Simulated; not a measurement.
# Neighbours in SrO, shell by shell

SrO in the cubic space group Fm3̄m, a = 5.140 Å. This is the relaxed structure, by r²SCAN with rVV10 dispersion.

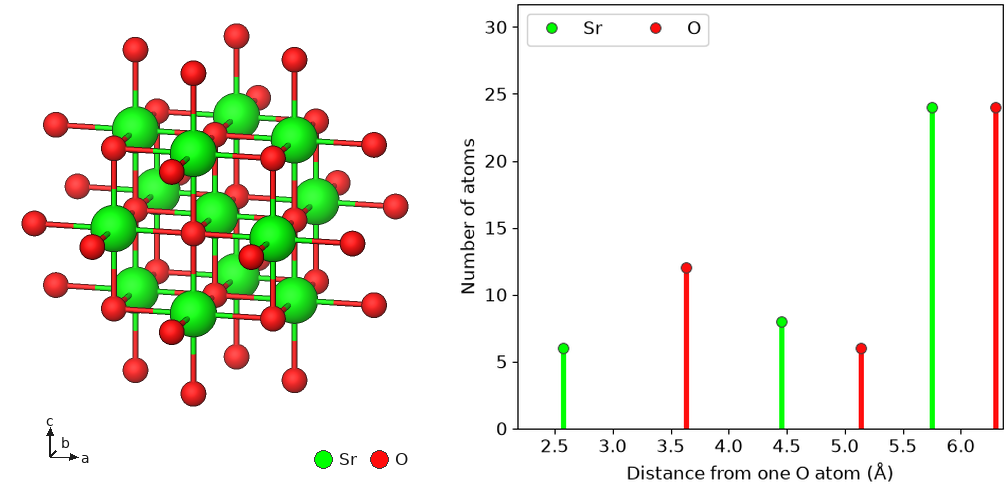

Counting outward from one O, the atoms come in shells: 6 Sr at 2.57 Å, 12 O at 3.63 Å, 8 Sr at 4.45 Å and 6 O at 5.14 Å. These are the distances at which a pair distribution function of the crystal peaks. The nearest other O atoms lie 3.63 Å away, 1.41 times as far as the first shell.

| distance (Å) | element | atoms |
| --- | --- | --- |
| 2.570 | Sr | 6 |
| 3.635 | O | 12 |
| 4.452 | Sr | 8 |
| 5.140 | O | 6 |
| 5.747 | Sr | 24 |
| 6.296 | O | 24 |

Measured cost: 4.3 s on 4 threads of Arm Neoverse V1, shared host (cell relaxation, r2SCAN+rVV10, SrO, 2 atoms, k-mesh 6×6×6, cutoff 520 eV).
